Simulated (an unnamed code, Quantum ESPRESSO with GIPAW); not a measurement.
# How the field shapes the ¹¹B line of CsBe₂BO₃F₂

CsBe₂BO₃F₂, trigonal, space group R32 (No. 155). GIPAW with PBEsol, as programmed for Quantum ESPRESSO, gave the shielding tensors, after the atoms had been relaxed in the given cell. The field gradients at the nuclei come from a PBEsol calculation by the unnamed code on the same atoms. A straight line, fitted to 5 measured shifts of other solids with a scatter of 1.9 ppm, turns shielding into shift; the zero is BF₃·OEt₂. ¹¹B has spin 3/2. Drawn is its central transition under fast spinning, to second order in the quadrupolar coupling, with 0.26 ppm of broadening; dotted lines mark the isotropic shift.

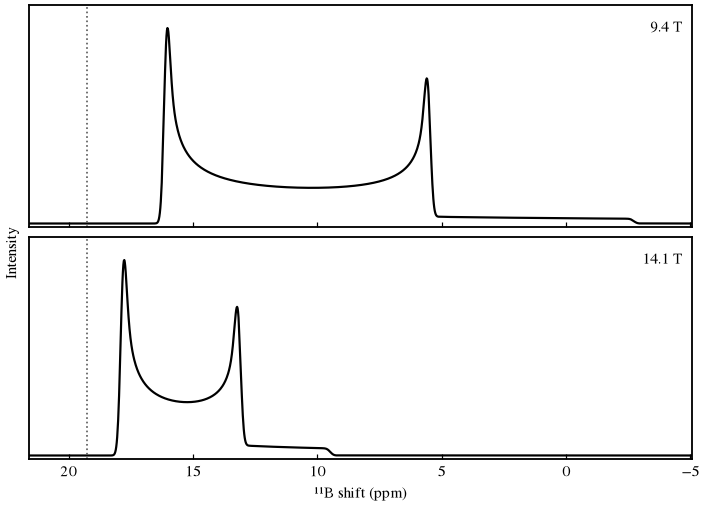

| site | neighbours | atoms in the computed cell | shift (ppm) | C_Q (MHz) | η |
| --- | --- | --- | --- | --- | --- |
| B | three O at 1.38 Å | 1 | 19.2 | 2.41 | 0.00 |

One site gives one such line: its steps and horns come from crystallites in all orientations, not from several sites. The second-order effect pulls the line to the right of its isotropic position, the centre of gravity of B by 8.8 ppm at 9.4 T and by 3.9 ppm at 14.1 T. In ppm it falls with the square of the field, so the width shrinks by the same factor, 2.2.

Wall times in the study that this comes from, which may hold more runs than are used here (PBEsol, CsBe2BO3F2, 9 atoms), on shared hosts:

| program | run | k-mesh | cutoff | hardware | wall time |
| --- | --- | --- | --- | --- | --- |
| unnamed code | SCF and fields at the nuclei | 5×5×5 | 420 eV | 4 threads of Arm Neoverse V1 | 4.5 s |

Each time is that of one step. Some steps read the files of earlier runs, which need not all be listed here.

[This study's Quantum ESPRESSO runs used a patched development version (8.0dev).]
